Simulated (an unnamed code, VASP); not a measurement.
# MoP: VASP beside the unnamed code

One calculation is typed for both programs; each brings its own data sets and cutoff. How far apart do they land? The cell comes out of the VASP series on this material, whose earlier steps may have relaxed, scaled or displaced it; both programs get it as it stands.

Calculated with the unnamed code; plane waves, with VASP 6.6.1 beside it; zone-centre phonons at PBEsol.

### 1. The structure

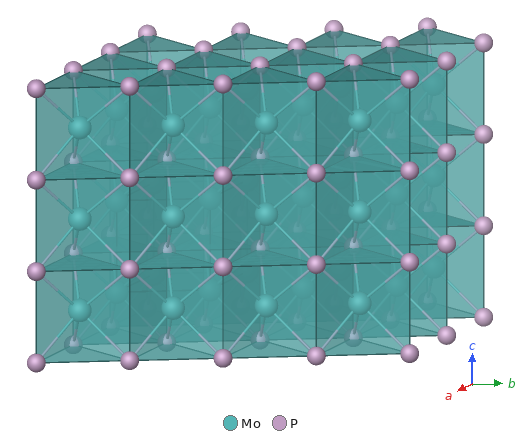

The starting structure, seen slightly off an axis (molybdenum teal, phosphorus pink). 2×3×2 cells are drawn. Some periodic images of atoms are drawn too.

### 2. The unnamed code: zone-centre phonons, PBEsol

The unnamed code runs on its default PAW (the set named soft_2) files.

Second derivatives magnify differences that forces hide, and they need a tight electronic threshold.

Input file input.yaml:

```yaml
crystal:
  lattice:
    - [3.1992169791, 0.0, 0.0]
    - [-1.5996084895, 2.7706031761, 0.0]
    - [0.0, 0.0, 3.1824199546]
  atoms:
    - { symbol: Mo, position: [0.0, 0.0, 0.0] }
    - { symbol: P, position: [0.3333333333, 0.6666666667, 0.5] }
hamiltonian:
  xc: pbesol
  pseudopotentials: { kind: paw }
kpoints:
  mp_grid: { grid: [14, 14, 12] }
scf:
  occupations: { method: methfessel_paxton, width: 0.2 }
phonons:
  method: dfpt
  qpoints: [[0, 0, 0]]
```

On the command line:

```
$ dft run input.yaml --threads 4 --pin off --max-ram 9216MiB --backend cpu --events-out ev --progress --plain --runs-dir out
```

Numbers of over 12 decimals in the logs are rounded to 6 here.

Output:

```text
zone centre: on kpoints.mp_grid the ground state, and the responses unless they are solved on pairs of k-points, stand on 399 of the mesh's 2352 k-points, reduced under 4 symmetry operations, with k and −k counted as one. Each operation leaves every solved displacement unchanged or reverses it
Engine: dft, aarch64-unknown-linux-gnu
Pseudopotentials: kind: paw
Pseudopotential: Mo, paw, valence charge 14, recommended cutoff 420 eV (normal), Mo.paw
Pseudopotential: P, paw, valence charge 5, recommended cutoff 420 eV (normal), P.paw
Functional definition: PBEsol
  exchange = pbesol_x
  correlation = pbesol_c
Crystal: 2 atoms, lattice volume = 28.208 Å³
Basis set: ecut = 420 eV, 551 PW (Γ), exchange–correlation on 48×48×48 points (8 copies of the dense FFT grid, shifted against one another)
Bands: 14, of which v1, the nominal top of the filled ones, is band 10 counted from 1 (9 counted from 0)
Symmetry: 12 space group operations
k-points: 399 of 2352 (irreducible under 4 space group operations, time reversal used)
Non-local potential: Mo, projectors of the file, l = 0: 3, l = 1: 2, l = 2: 2, l = 3: 1
Non-local potential: P, projectors of the file, l = 0: 2, l = 1: 2, l = 2: 2
PAW form: soft (Blöchl's): semilocal exchange-correlation on the pseudo side does not see the compensation charge
PAW frozen core: Mo, regenerated for the run's functional, and the local potential with it (the file was generated under x = pbe(κ = 0.804, μ = 0.219515), c = pbe(β = 0.066725))
PAW frozen core: P, regenerated for the run's functional, and the local potential with it (the file was generated under x = pbe(κ = 0.804, μ = 0.219515), c = pbe(β = 0.066725))
PAW one-centre angular grid: Mo, 590 points (default); XC on 64 Gauss nodes
PAW one-centre angular grid: P, 110 points (default); XC on 64 Gauss nodes
Initial density: superposition of atomic densities (neutral atoms: chi_scale 0, normalization atom), corrected by the library's trained network
Initial wavefunctions: pseudopotential atomic-orbital guess
Functional: x = pbesol(κ = 0.804, μ = 0.123457), c = pbesol(β = 0.046)
SCF iter   1: F=—  HF=-5639.036440 eV  |F-HF|=—  |Δ(HF+E_count)|=         —  Δρ=7.41e-3  dr2=6.36e-3  ethr=1.77e-3  ⟨swp⟩=5.0  Hψ=32009  notcnv=0
preconditioner: auto → none  [metal: Δε(μ)=0.008 eV  Ē_g=8.954 eV  σ=0.200 eV  W_gap=0.03  n_scr=8 (ndim 8)  ℏωp=23.2 eV  f_vac=0.000  D(μ)=0.72/eV (n_scr^D=2)  sad-step TF]
SCF iter   2: F=—  HF=-5639.036239 eV  |F-HF|=—  |Δ(HF+E_count)|=   2.01e-4  S|Δr|=    0.00e0  Δρ=4.29e-3  dr2=2.32e-3  ethr=3.35e-5  ⟨swp⟩=1.1  Hψ=8811  notcnv=0
SCF iter   3: F=—  HF=-5639.036270 eV  |F-HF|=—  |Δ(HF+E_count)|=   3.11e-5  S|Δr|=    0.00e0  Δρ=2.27e-4  dr2=9.30e-6  ethr=1.22e-5  ⟨swp⟩=2.3  Hψ=8117  notcnv=0
SCF iter   4: F=—  HF=-5639.036269 eV  |F-HF|=—  |Δ(HF+E_count)|=   9.81e-7  S|Δr|=    0.00e0  Δρ=4.12e-5  dr2=3.40e-7  ethr=4.89e-8  ⟨swp⟩=2.2  Hψ=9019  notcnv=0
SCF iter   5: F=—  HF=-5639.036270 eV  |F-HF|=—  |Δ(HF+E_count)|=   1.04e-6  S|Δr|=    0.00e0  Δρ=6.71e-6  dr2=9.47e-9  ethr=1.79e-9  ⟨swp⟩=2.6  Hψ=9305  notcnv=0
SCF iter   6: F=—  HF=-5639.036270 eV  |F-HF|=—  |Δ(HF+E_count)|=   1.90e-9  S|Δr|=    0.00e0  Δρ=1.35e-6  dr2=2.63e-10  ethr=4.98e-11  ⟨swp⟩=2.8  Hψ=9440  notcnv=0
SCF iter   7: F=-5639.036270 eV  HF=-5639.036270 eV  |F-HF|=0.00e0  |Δ(HF+E_count)|=  2.91e-11  S|Δr|=    0.00e0  Δρ=2.22e-7  dr2=4.55e-12  ethr=1.00e-12  ⟨swp⟩=6.7  Hψ=24595  notcnv=0
SCF 1 converged in 7 iterations: F = -5639.036270 eV  dr2 = 4.55e-12
  greatest PAW one-centre occupation: 0.999 electrons in one spin orbital (limit 2), on the Mo atom at site 0 (counted from 0), in its partial waves of l = 0
DFPT response loops at Γ: preconditioner auto → Kerker (q_TF=auto, 2.554 Å⁻¹) (partly filled bands, converged f_vac=0.000); β = 1.00, the filter's whole step (`scf.mixing.beta` (0.50) is not read by the response loops under this deck's `scf.mixing.preconditioner`; to damp them name `kerker` or `kerker_dos`, under which they read `scf.mixing.beta`, and type it under 1.00, their step now; both keys bind the ground state too); Broyden in place of MSR1
SCF converged after 7 iterations
Stability not checked: this state was not tested for a lower state beside it, because cold or Methfessel-Paxton smearing, or corrected tetrahedra, fill the levels in a way that the test cannot read (fill_not_monotonic; see scf.lower_state_search)
Free energy (F): -5639.036270 eV
Harris-Foulkes:  -5639.036270 eV  (|F-HF|=0.00e0)
Internal energy: -5639.037323 eV  (E = F + TS)
E sigma→0 (E₀):  -5639.036533 eV
Entropy (-TS):   0.001053 eV (0.526 meV/atom)
Fermi energy:    17.509816 eV
Step filling:    the computed levels leave a gap of 0.0000 eV = 0.0 smearing widths at the electron count; against every level under it full and every level over it empty, smearing changes F+E_penalty+E_count by +0.683 meV and its σ→0 estimate by +0.420 meV
--- Per-component energies (eV) ---
  E_band       = -57.777833
  E_kinetic    = 518.359933
  E_local      = -1014.085412  (includes V_loc(G=0)·N_el)
  E_nonlocal   = 178.510371
  E_hartree    = 352.873887
  E_xc         = -246.441758
  E_vxc        = -293.171110  (∫ρ·V_xc dr)
  E_paw        = -3698.273633  (= ΣΔE_a)
  E_vpaw       = -153.139453  (= ΣTr[D̂ρ^β])
  E_aug_tail   = 0.000045  (compensation charges beyond the density's cutoff)
  E_ewald      = -1730.236151
  E_core_change = 0.255395  (= ΣΔE_core)
  E_smearing   = 0.001053  (= −TS)
  E_closure    = 0.000000  (closes the sum)
  Σ components = -5639.036270   (vs F -5639.036270, Δ=0.00e0)
--- Band table (eV; the first three rows and the last of 399) ---
  k-point 0: bands = [... 6 lower, 14.1831, 14.1831, 16.7855, 17.8036, 17.8036, 21.7439, 21.7439, 23.1083]
  k-point 1: bands = [... 6 lower, 14.2368, 14.2368, 16.7296, 17.5114, 17.5114, 21.9773, 21.9773, 23.2006]
  k-point 2: bands = [... 6 lower, 14.3876, 14.3876, 16.7735, 16.8931, 16.8931, 22.2007, 22.2007, 23.4572]
  k-point 398: bands = [... 6 lower, 11.5421, 14.0587, 15.6568, 19.3018, 19.7213, 20.6882, 23.0566, 23.5408]
--- Phonons (Γ-DFPT): 4 representative perturbations + reference, on 399 of 2352 k-points (Σ response iterations 12) ---
  k mesh reduced under 4 symmetry operations, with k and −k counted as one. Each operation leaves every solved displacement unchanged or reverses it
  ASR residual: 1.068e-4 → 0.000e0 eV/Å²; symmetrization residual: 4.270e-6 eV/Å²
  ASR residual per site (eV/Å²): 1.07e-4 1.25e-5
  Γ frequencies (cm⁻¹): 0.00 0.00 0.00 409.27 410.37 410.37
  non-analytic LO–TO correction: not included (Born effective charges unavailable; polar crystals: no LO–TO splitting at Γ)
--- Phonons (arbitrary-q DFPT): 1 explicit q-point ---
  q = [0, 0, 0] (of the zone-centre solve; hermiticity 5.89e-7, symmetrization 2.90e-11): -0.00 -0.00 0.00 409.27 410.37 410.37
  sum rule: each row above includes the acoustic sum rule's correction from the zone centre's row sums; it moved no ω² by more than (0.55 cm⁻¹)²
```

It took 19 s on 4 threads of Arm Neoverse V1, shared host; peak memory 0.72 GiB.

(Continued in part 2 of 2.)

[Lines on the potential files, build, host, timing and source positions are cut from VASP's logs without a mark.]

[Logs are printed without paths, hosts, clocks, repeated set-up lines and the standing remarks that a program may print on its own settings, such as how far it seeks lower states.]

[Hosts, paths, dates, database ids (printed as entryN), source tags and the programs' standing remarks are cut or masked in the printed files.]
